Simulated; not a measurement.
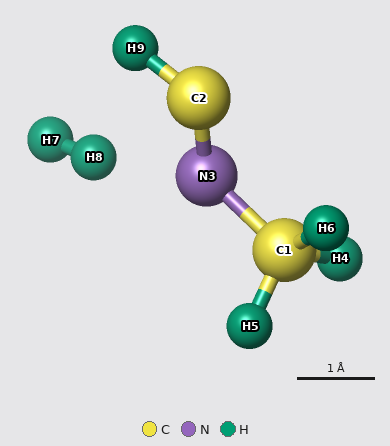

Fig. 1: The input geometry (ball-and-stick view, seen at a tilt; atoms are numbered from 1 in the order of the input). Bond lengths as drawn: C–H 1.10 to 1.13 Å, C–N 1.29 to 1.45 Å and H–H 0.77 Å.

**Single-point calculation, with input and output: C₂H₆N (charge −1)**

- system: C₂H₆N, charge −1
- method: RKS PBE0-D4/def2-TZVPPD

The geometry comes from this level: PBE0-D4/def2-TZVPD.

## What the program printed
```
Functional definition: PBE0
  name "PBE0"
  cite "Adamo & Barone, J. Chem. Phys. 110, 6158 (1999) doi:10.1063/1.478522"
  cite "Perdew, Burke & Ernzerhof, Phys. Rev. Lett. 77, 3865 (1996) doi:10.1103/PhysRevLett.77.3865"
  parent pbe
  parameter a = 0.25
  parameter kappa = 0.804
  parameter beta = 0.06672455060314922
  exchange = (1 - a)*pbe_x(kappa = kappa, mu = beta*pi^2/3) + a*exact_x
  correlation = pbe_c(beta = beta)
881 factors; their error is unknown
mean field evaluation 1: about -3653.7960 eV, gradient 2.8e1 eV
mean field evaluation 2: about -3650.5298 eV, gradient 4.1e1 eV
mean field evaluation 4: about -3655.9042 eV, gradient 3.0e0 eV
mean field evaluation 8: about -3655.9146 eV, gradient 5.4e-1 eV
mean field -3655.91495500 eV, -134.3523965282 hartree, gradient 5.4e-5 eV, S^2 0.000000; 0 other end points of the search recorded, 0 dependent functions left out
reference -3655.91499327 eV, -134.3523979344 hartree; 13, 13 occupied and 200, 200 virtual orbitals, 881 factors
Total energy: -3656.02938840 eV, -134.3566018781 hartree
```

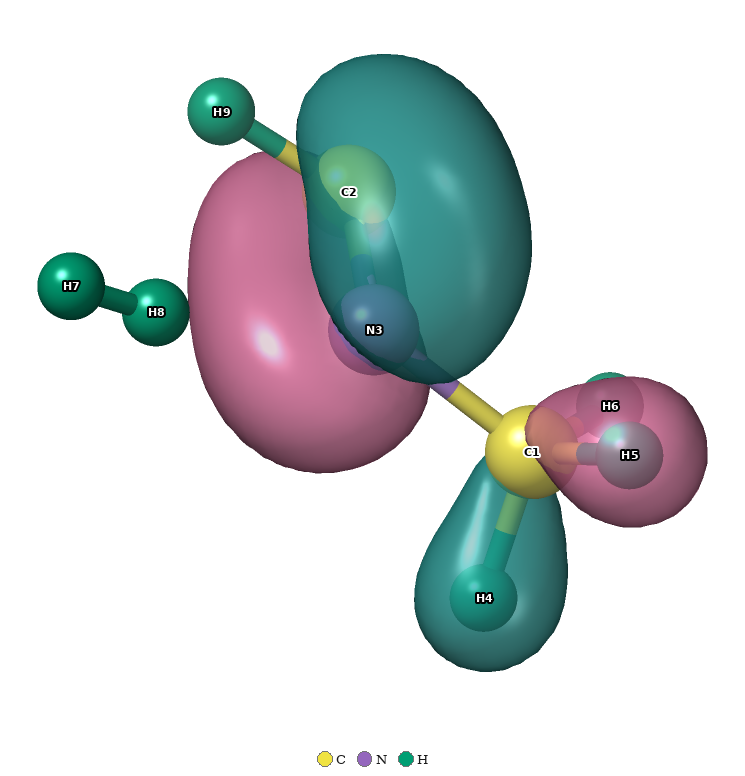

Fig. 2: The HOMO−1 at ±0.15 Å⁻³ᐟ² (teal and pink are the two phases), seen at an oblique angle. Its energy is −2.45 eV.

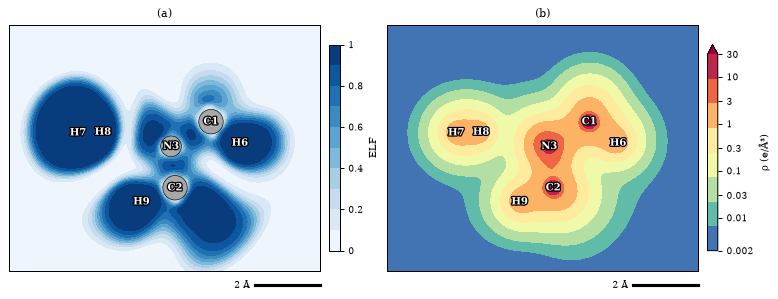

Fig. 3: (a) electron localisation function; (b) total electron density on the plane of atoms N3, C1 and H6. Grey discs, where drawn, cover atomic cores. C–N (1.29 Å): ρ at the midpoint is about 2.8 e/Å³; the ELF peaks at about 0.90 between the atoms (a multiple bond by its length, whose ELF region spreads away from the axis). H–H (0.77 Å): ρ is about 1.7 e/Å³ halfway; the ELF is about 1 at the midpoint; a covalent bond by its length. C–N (1.45 Å): ρ at the midpoint is about 2 e/Å³; the ELF peaks at about 0.95 between the atoms, which marks a covalent bond.

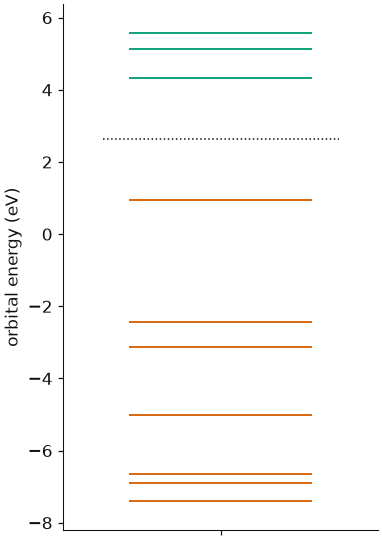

Fig. 4: Orbital energies near the frontier; the dotted line parts filled from empty levels, and levels within 0.02 eV of each other stand side by side. Highest filled 0.93 eV, lowest empty 4.33 eV, 3.40 eV apart.

This output came from the following input.

## Input
```yaml
crystal:
  periodic: [false, false, false]
  atoms:
    - {symbol: C, position_ang: [-1.017048, 0.831250, -0.344741]}
    - {symbol: C, position_ang: [-0.024138, -0.269677, 1.441896]}
    - {symbol: N, position_ang: [0.010543, -0.046305, 0.176378]}
    - {symbol: H, position_ang: [-1.613025, 0.310693, -1.109493]}
    - {symbol: H, position_ang: [-0.561566, 1.700150, -0.843236]}
    - {symbol: H, position_ang: [-1.691924, 1.188577, 0.453742]}
    - {symbol: H, position_ang: [2.301546, -1.582765, -0.734941]}
    - {symbol: H, position_ang: [1.682947, -1.142477, -0.619614]}
    - {symbol: H, position_ang: [0.833916, -0.963620, 1.678352]}
basis:
  gaussian: {orbitals: "def2-TZVPPD.json"}
total_charge: -1
hamiltonian: {xc: pbe0, dispersion: d4}
output: {orbitals: {seedname: orbitals}}
```

Launched with:
```bash
dft run in.yaml --threads 2 --pin off --events-out ev --progress --plain --max-ram 4352MiB
```

## Key numbers

| quantity | value |
| --- | --- |
| outcome | converged |
| total energy | −3656.0294 eV |
| mean-field energy | −3655.9150 eV |
| dispersion energy | −0.1144 eV |
| SCF solution under orbital rotations | stable |
| HOMO | 0.93 eV |
| LUMO | 4.33 eV |
| hardware | 2 threads of Arm Neoverse V2, 23 GiB of memory available, shared host |
| wall time | 2.3 s (CPU time 4.3 s) |
| peak memory | 0.37 GiB |

## Notes

The highest filled orbital lies above zero: either the extra electron isn't bound at this level, or the self-interaction error of the functional lifts the level.
